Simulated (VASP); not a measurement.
# ZrO2: O into a neighbouring O vacancy, part 2 of 7

How hard is this move in ZrO2: O into a neighbouring O vacancy? Both ends are relaxed first, then a band of images between them. The start is a cell from a database of measured crystal structures.

VASP 6.6.1; PBEsol; plane waves and PAW (Zr_sv, O).

So far. Step 2 (Relax the host): The run ended after 8 ionic steps, 0.014 eV below its first step, once forces and stress met EDIFFG = -0.03.

## (3) Relax the start

System of this step: Zr16O31. The cell holds 47 atoms: 16 Zr and 31 O. Its edges and angles: a = 9.528 Å, b = 8.519 Å, c = 9.528 Å, α = 110.9°, β = 113.7°, γ = 108.2°. It derives from ZrO2. Nearest the centre at fractional (0.573, 0.621, 0.261): O41 at 1.28 Å, Zr1 at 1.74 Å, Zr14 at 1.75 Å, O34 at 2.57 Å, Zr7 at 2.71 Å, O36 at 2.72 Å, O29 at 2.74 Å, O32 at 2.87 Å. The cell carries charge +2.

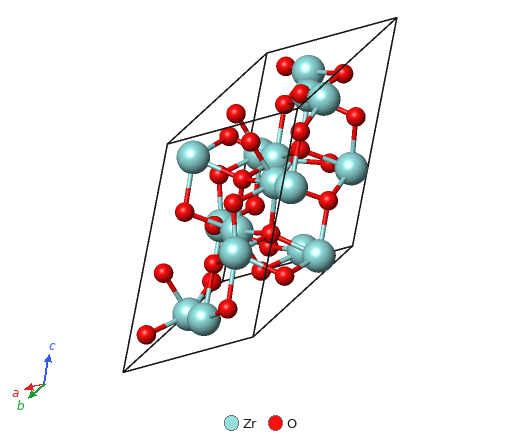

The cell of this step (zirconium light teal, oxygen red).

A path needs two true minima; the start is relaxed with symmetry off.

This cell carries charge +2, set by NELECT and balanced by a uniform background.

INCAR

```
SYSTEM = Zr16O31
PREC = Normal
ENCUT = 400
EDIFF = 1E-05
NELM = 120
ISMEAR = 0
SIGMA = 0.05
LREAL = Auto
ALGO = Fast
GGA = PS
NELECT = 376
NBANDS = 222
LASPH = .TRUE.
LORBIT = 11
LWAVE = .FALSE.
LCHARG = .FALSE.
KPAR = 6
IBRION = 2
NSW = 60
ISIF = 2
EDIFFG = -0.05
POTIM = 0.4
MAXMIX = 40
ISYM = 0
```

POSCAR

```
Zr16O31
1.0
   -6.0006210792      5.2086720887      5.2580410950
    4.2683271920     -5.2086720887      5.2174029244
    6.0006210792      5.2086720887     -5.2580410950
Zr O
16 31
Direct
    0.5854470147      0.4948413477      0.3692267787
    0.0858168113      0.9918745200      0.3662116864
    0.0850438270      0.4931909189      0.8670560776
    0.5843369788      0.9952235771      0.8676733698
    0.8722025194      0.7540552629      0.8379048471
    0.3729639892      0.2570911889      0.8409573598
    0.3729577990      0.7550609698      0.3377932541
    0.8778476132      0.2582811284      0.3420800343
    0.4127832294      0.5008780674      0.6241638615
    0.9175864593      0.0062317902      0.6327880293
    0.9139239599      0.5098729138      0.1350014344
    0.4192880956      0.0120496113      0.1385670563
    0.1237100208      0.2427957194      0.1560798641
    0.6228972405      0.7421152409      0.1578276378
    0.6245559755      0.2430670776      0.6582058544
    0.1256598523      0.7424838215      0.6602829741
    0.0089302871      0.9583749547      0.1208573180
    0.0070424005      0.4537765100      0.6175342633
    0.5062979130      0.9602587602      0.6178362429
    0.6583916049      0.7927629485      0.7975672513
    0.1600365827      0.2914159221      0.8004175817
    0.1608719870      0.7902943985      0.2981795580
    0.6596988889      0.2902824732      0.3014907414
    0.4951827789      0.5433364568      0.8848652246
    0.9953203924      0.0424826271      0.8820598712
    0.9899111268      0.5419472740      0.3827198133
    0.4940225770      0.0450189451      0.3812937077
    0.3331982089      0.2042072573      0.1967562030
    0.8386996792      0.7067965195      0.2027161767
    0.8403614171      0.2075407187      0.7008994010
    0.3389289814      0.7079995355      0.7020646030
    0.8586088171      0.7084745034      0.5967308389
    0.3582232967      0.2105528106      0.5952675900
    0.3612839047      0.7165833133      0.0956100159
    0.8644963996      0.2164822163      0.0973665618
    0.3773558270      0.5333615281      0.3954545145
    0.8804113800      0.0378864708      0.3998591204
    0.8831888815      0.5381783160      0.8970658266
    0.3805887440      0.0344643479      0.8967397626
    0.1384067362      0.2883989144      0.4032110243
    0.6314885546      0.7834684707      0.4033141386
    0.6420999798      0.2849655244      0.9098374720
    0.1386310259      0.7816693944      0.9024884982
    0.6184169317      0.4642043630      0.6016393832
    0.1182658950      0.9628194337      0.6028091754
    0.1156365922      0.4602319704      0.1005559612
    0.6138271384      0.9615791212      0.1006252533
```

KPOINTS

```
Automatic mesh
0
Gamma
2 2 2
0 0 0
```

The projector-augmented-wave data sets are Zr_sv and O (PBE family, release 64).

The run is started by

```console
$ mpirun -np 6 vasp_std
```

Output:

```text
[banner, memory and clock lines left out]
running    6 mpi-ranks, on    1 nodes
 distrk:  each k-point on    1 cores,    6 groups
 distr:  one band on    1 cores,    1 groups

 POSCAR found type information on POSCAR ZrO
 POSCAR found :  2 types and      47 ions
|                                                                             |
|           W    W    AA    RRRRR   N    N  II  N    N   GGGG   !!!           |
|           W    W   A  A   R    R  NN   N  II  NN   N  G    G  !!!           |
|           W    W  A    A  R    R  N N  N  II  N N  N  G       !!!           |
|           W WW W  AAAAAA  RRRRR   N  N N  II  N  N N  G  GGG   !            |
|           WW  WW  A    A  R   R   N   NN  II  N   NN  G    G                |
|           W    W  A    A  R    R  N    N  II  N    N   GGGG   !!!           |
|                                                                             |
|     For optimal performance we recommend to set                             |
|       NCORE = 2 up to number-of-cores-per-socket                            |
|     NCORE specifies how many cores store one orbital (NPAR=cpu/NCORE).      |
|     This setting can greatly improve the performance of VASP for DFT.       |
|     The default, NCORE=1 might be grossly inefficient on modern             |
|     multi-core architectures or massively parallel machines. Do your        |
|     Unfortunately you need to use the default for GW and RPA                |
|     calculations (for HF NCORE is supported but not extensively tested      |
|     yet).                                                                   |
|                                                                             |

 [... a notice as in an earlier step ...]

 LDA part: xc-table for (Slater+PW92), standard interpolation
 POSCAR, INCAR and KPOINTS ok, starting setup
 FFT: planning ... GRIDC
 FFT: planning ... GRID_SOFT
 FFT: planning ... GRID
 WAVECAR not read
 entering main loop
       N       E                     dE             d eps       ncg     rms          rms(c)
DAV:   1     0.340985666446E+04    0.34099E+04   -0.18241E+05  3552   0.142E+03
DAV:   2    -0.230595647035E+03   -0.36405E+04   -0.35275E+04  4248   0.448E+02
DAV:   3    -0.542722757135E+03   -0.31213E+03   -0.31050E+03  4392   0.125E+02
DAV:   4    -0.569246128889E+03   -0.26523E+02   -0.26500E+02  5904   0.290E+01
DAV:   5    -0.571673149828E+03   -0.24270E+01   -0.24268E+01  4776   0.573E+00BRMIX: very serious problems
 the old and the new charge density differ
 old charge density:   378.00000 new  375.99999
BRMIX: very serious problems
 the old and the new charge density differ
 old charge density:   378.00000 new  375.99999
BRMIX: very serious problems
 the old and the new charge density differ
 old charge density:   378.00000 new  375.99999
BRMIX: very serious problems
 the old and the new charge density differ
 old charge density:   378.00000 new  375.99999
BRMIX: very serious problems
 the old and the new charge density differ
 old charge density:   378.00000 new  375.99999
BRMIX: very serious problems
 the old and the new charge density differ
 old charge density:   378.00000 new  375.99999
    0.105E+02
RMM:   6    -0.481062363402E+03    0.90611E+02   -0.40106E+02  3597   0.350E+01    0.485E+01
RMM:   7    -0.486781043881E+03   -0.57187E+01   -0.10326E+02  5385   0.130E+01    0.192E+01
RMM:   8    -0.486542592894E+03    0.23845E+00   -0.40684E+01  3916   0.117E+01    0.130E+01
RMM:   9    -0.484621744136E+03    0.19208E+01   -0.39001E+00  4418   0.515E+00    0.333E+00
RMM:  10    -0.484772258314E+03   -0.15051E+00   -0.55385E+00  5142   0.376E+00    0.272E+00
RMM:  11    -0.484775823429E+03   -0.35651E-02   -0.16354E+00  5425   0.217E+00    0.953E-01
RMM:  12    -0.484868096240E+03   -0.92273E-01   -0.88891E-01  6358   0.137E+00    0.142E+00
RMM:  13    -0.484862776729E+03    0.53195E-02   -0.36792E-01  5949   0.101E+00    0.348E-01
RMM:  14    -0.484878593155E+03   -0.15816E-01   -0.18388E-01  6430   0.545E-01    0.346E-01
RMM:  15    -0.484882635951E+03   -0.40428E-02   -0.46689E-02  6430   0.310E-01    0.190E-01
RMM:  16    -0.484884467388E+03   -0.18314E-02   -0.19570E-02  6404   0.237E-01    0.203E-01
RMM:  17    -0.484884755985E+03   -0.28860E-03   -0.14030E-02  6260   0.230E-01    0.261E-01
RMM:  18    -0.484885165083E+03   -0.40910E-03   -0.53430E-03  6267   0.110E-01    0.192E-01
RMM:  19    -0.484885328516E+03   -0.16343E-03   -0.23190E-03  6233   0.718E-02    0.129E-01
RMM:  20    -0.484885375203E+03   -0.46687E-04   -0.71933E-04  6179   0.449E-02    0.997E-02
RMM:  21    -0.484885386891E+03   -0.11688E-04   -0.33045E-04  5785   0.342E-02    0.386E-02
WARNING in EDDRMM: call to ZHEGV failed, returncode =   8  4     56
WARNING in EDDRMM: call to ZHEGV failed, returncode =   8  4     29
WARNING in EDDRMM: call to ZHEGV failed, returncode =   8  4     32
WARNING in EDDRMM: call to ZHEGV failed, returncode =   8  4     33
RMM:  22    -0.484885401057E+03   -0.14166E-04   -0.16408E-04  5074   0.207E-02    0.268E-02
WARNING in EDDRMM: call to ZHEGV failed, returncode =   6  3     60
RMM:  23    -0.484885406536E+03   -0.54792E-05   -0.67712E-05  3516   0.148E-02
   1 F= -.48488541E+03 E0= -.48488541E+03  d E =-.484885E+03
 curvature:   0.00 expect dE= 0.000E+00 dE for cont linesearch  0.000E+00
 trial: gam= 0.00000 g(F)=  0.428E+01 g(S)=  0.000E+00 ort = 0.000E+00 (trialstep = 0.100E+01)
 search vector abs. value=  0.428E+01
 bond charge predicted
       N       E                     dE             d eps       ncg     rms          rms(c)
DAV:   1    -0.484491156706E+03    0.39424E+00   -0.76969E+02  3716   0.740E+01    0.117E+01
RMM:   2    -0.488302416454E+03   -0.38113E+01   -0.35592E+01  3712   0.149E+01    0.207E+01
RMM:   3    -0.491984070405E+03   -0.36817E+01   -0.26850E+01  4279   0.168E+01    0.375E+01
RMM:   4    -0.488615461189E+03    0.33686E+01   -0.38511E+00  4442   0.563E+00    0.184E+01
RMM:   5    -0.487330721312E+03    0.12847E+01   -0.14850E+01  4724   0.104E+01    0.101E+01
RMM:   6    -0.487706860586E+03   -0.37614E+00   -0.24431E+00  5544   0.345E+00    0.124E+01
RMM:   7    -0.486883134414E+03    0.82373E+00   -0.10422E+00  4275   0.257E+00    0.727E+00
RMM:   8    -0.486672889196E+03    0.21025E+00   -0.12051E+00  4349   0.245E+00    0.333E+00
RMM:   9    -0.486687522742E+03   -0.14634E-01   -0.33049E-01  5408   0.134E+00    0.139E+00
RMM:  10    -0.486704646476E+03   -0.17124E-01   -0.45292E-02  4907   0.596E-01    0.244E+00
RMM:  11    -0.486708306535E+03   -0.36601E-02   -0.43276E-02  5351   0.515E-01    0.156E+00
RMM:  12    -0.486694407908E+03    0.13899E-01   -0.34779E-02  4985   0.511E-01    0.620E-01
RMM:  13    -0.486695684058E+03   -0.12762E-02   -0.61944E-02  5392   0.528E-01    0.567E-01
RMM:  14    -0.486694264432E+03    0.14196E-02   -0.71518E-03  4890   0.219E-01    0.278E-01
RMM:  15    -0.486694346604E+03   -0.82172E-04   -0.58767E-03  5545   0.159E-01    0.746E-02
WARNING in EDDRMM: call to ZHEGV failed, returncode =   8  4    129
RMM:  16    -0.486694437063E+03   -0.90459E-04   -0.13990E-03  6209   0.670E-02    0.596E-02
RMM:  17    -0.486694487664E+03   -0.50601E-04   -0.66710E-04  6192   0.395E-02    0.416E-02
WARNING in EDDRMM: call to ZHEGV failed, returncode =   8  4    139
WARNING in EDDRMM: call to ZHEGV failed, returncode =   8  4    142
RMM:  18    -0.486694525375E+03   -0.37712E-04   -0.33866E-04  5437   0.401E-02    0.732E-02
WARNING in EDDRMM: call to ZHEGV failed, returncode =   8  4     88
RMM:  19    -0.486694507610E+03    0.17765E-04   -0.19097E-04  5042   0.290E-02    0.147E-02
RMM:  20    -0.486694512668E+03   -0.50578E-05   -0.82794E-05  4282   0.157E-02
   2 F= -.48669451E+03 E0= -.48669451E+03  d E =-.180911E+01
[...]
WARNING in EDDRMM: call to ZHEGV failed, returncode =   8  4     78
[...]
WARNING in EDDRMM: call to ZHEGV failed, returncode =   6  3     65
[... from here on, the cycles between the ionic steps are left out ...]
   3 F= -.48676474E+03 E0= -.48676474E+03  d E =-.187933E+01
   4 F= -.48718049E+03 E0= -.48718049E+03  d E =-.415758E+00
[...]
WARNING in EDDRMM: call to ZHEGV failed, returncode =   8  4     84
   5 F= -.48721800E+03 E0= -.48721800E+03  d E =-.453268E+00
[...]
WARNING in EDDRMM: call to ZHEGV failed, returncode =   6  3    131
   6 F= -.48738947E+03 E0= -.48738947E+03  d E =-.171469E+00
[...]
WARNING in EDDRMM: call to ZHEGV failed, returncode =   8  4     70
   7 F= -.48739108E+03 E0= -.48739108E+03  d E =-.173080E+00
   8 F= -.48748371E+03 E0= -.48748371E+03  d E =-.926294E-01
   9 F= -.48749668E+03 E0= -.48749668E+03  d E =-.105595E+00
[...]
WARNING in EDDRMM: call to ZHEGV failed, returncode =   8  4     65
[...]
WARNING in EDDRMM: call to ZHEGV failed, returncode =   8  4     66
  10 F= -.48753976E+03 E0= -.48753976E+03  d E =-.430794E-01
  11 F= -.48754174E+03 E0= -.48754174E+03  d E =-.450621E-01
[...]
WARNING in EDDRMM: call to ZHEGV failed, returncode =   8  4     69
[...]
WARNING in EDDRMM: call to ZHEGV failed, returncode =   8  4     69
WARNING in EDDRMM: call to ZHEGV failed, returncode =   8  4     76
WARNING in EDDRMM: call to ZHEGV failed, returncode =   6  3    101
  12 F= -.48756584E+03 E0= -.48756584E+03  d E =-.240977E-01
  13 F= -.48756589E+03 E0= -.48756589E+03  d E =-.241519E-01
[...]
WARNING in EDDRMM: call to ZHEGV failed, returncode =   6  3    147
[...]
WARNING in EDDRMM: call to ZHEGV failed, returncode =   8  4    104
[...]
WARNING in EDDRMM: call to ZHEGV failed, returncode =   8  4     75
  14 F= -.48758082E+03 E0= -.48758082E+03  d E =-.149264E-01
  15 F= -.48758186E+03 E0= -.48758186E+03  d E =-.159624E-01
[...]
WARNING in EDDRMM: call to ZHEGV failed, returncode =   8  4    159
[...]
WARNING in EDDRMM: call to ZHEGV failed, returncode =   6  3     76
WARNING in EDDRMM: call to ZHEGV failed, returncode =   8  4    101
[...]
WARNING in EDDRMM: call to ZHEGV failed, returncode =   6  3    167
[...]
WARNING in EDDRMM: call to ZHEGV failed, returncode =   6  3    136
[...]
WARNING in EDDRMM: call to ZHEGV failed, returncode =   6  3    144
  16 F= -.48758947E+03 E0= -.48758947E+03  d E =-.761454E-02
  17 F= -.48758948E+03 E0= -.48758948E+03  d E =-.762420E-02
[...]
WARNING in EDDRMM: call to ZHEGV failed, returncode =   6  3    119
[...]
WARNING in EDDRMM: call to ZHEGV failed, returncode =   8  4    114
WARNING in EDDRMM: call to ZHEGV failed, returncode =   8  4    126
WARNING in EDDRMM: call to ZHEGV failed, returncode =   8  4    140
  18 F= -.48759415E+03 E0= -.48759415E+03  d E =-.466804E-02
  19 F= -.48759452E+03 E0= -.48759452E+03  d E =-.503890E-02
[...]
WARNING in EDDRMM: call to ZHEGV failed, returncode =   8  4    113
[...]
WARNING in EDDRMM: call to ZHEGV failed, returncode =   8  4     65
[...]
WARNING in EDDRMM: call to ZHEGV failed, returncode =   6  3     74
[...]
WARNING in EDDRMM: call to ZHEGV failed, returncode =   6  3     75
  20 F= -.48759687E+03 E0= -.48759687E+03  d E =-.235452E-02
  21 F= -.48759691E+03 E0= -.48759691E+03  d E =-.238657E-02
[...]
WARNING in EDDRMM: call to ZHEGV failed, returncode =   8  4     79
[...]
WARNING in EDDRMM: call to ZHEGV failed, returncode =   6  3     79
  22 F= -.48759901E+03 E0= -.48759901E+03  d E =-.210235E-02
[...]
WARNING in EDDRMM: call to ZHEGV failed, returncode =   6  3     79
[...]
WARNING in EDDRMM: call to ZHEGV failed, returncode =   6  3    171
WARNING in EDDRMM: call to ZHEGV failed, returncode =   6  3    178
  23 F= -.48759910E+03 E0= -.48759910E+03  d E =-.219218E-02
  24 F= -.48760031E+03 E0= -.48760031E+03  d E =-.121059E-02
[...]
WARNING in EDDRMM: call to ZHEGV failed, returncode =   6  3    141
  25 F= -.48760076E+03 E0= -.48760076E+03  d E =-.166076E-02
 curvature:  -3.78 expect dE=-0.712E-02 dE for cont linesearch -0.229E-05
 trial: gam= 0.29201 g(F)=  0.189E-02 g(S)=  0.000E+00 ort = 0.887E-04 (trialstep = 0.824E+00)
 search vector abs. value=  0.304E-02
 bond charge predicted
       N       E                     dE             d eps       ncg     rms          rms(c)
DAV:   1    -0.487601299706E+03   -0.54755E-03   -0.42877E-01  3668   0.172E+00    0.140E-01
RMM:   2    -0.487601981102E+03   -0.68140E-03   -0.73843E-03  3590   0.222E-01    0.118E-01
RMM:   3    -0.487601931968E+03    0.49134E-04   -0.12343E-03  5273   0.692E-02    0.852E-02
RMM:   4    -0.487601883970E+03    0.47998E-04   -0.29669E-04  5411   0.309E-02    0.578E-02
RMM:   5    -0.487601873480E+03    0.10490E-04   -0.10933E-04  4005   0.158E-02    0.444E-02
WARNING in EDDRMM: call to ZHEGV failed, returncode =   6  3    156
RMM:   6    -0.487601867235E+03    0.62450E-05   -0.78746E-05  4048   0.123E-02
  26 F= -.48760187E+03 E0= -.48760187E+03  d E =-.110904E-02
 trial-energy change:   -0.001109  1 .order   -0.001091   -0.001574   -0.000608
 step:   1.3414(harm=  1.3414)  dis= 0.00468  next Energy=  -487.602040 (dE=-0.128E-02)
 reached required accuracy - stopping structural energy minimisation
```

It took 25 min on 6 MPI ranks of Intel Xeon 6975P-C (Granite Rapids), shared host; peak memory 4 GiB.

[end of part 2 of 7]

[Lines on the potential files, build, host, timing and source positions are cut from VASP's logs without a mark.]

[Logs are printed without paths, hosts, clocks, repeated set-up lines and the standing remarks that a program may print on its own settings, such as how far it seeks lower states.]

[Hosts, paths, dates, database ids (printed as entryN), source tags and the programs' standing remarks are cut or masked in the printed files.]

[Runs that stopped without an error message from VASP are left out.]
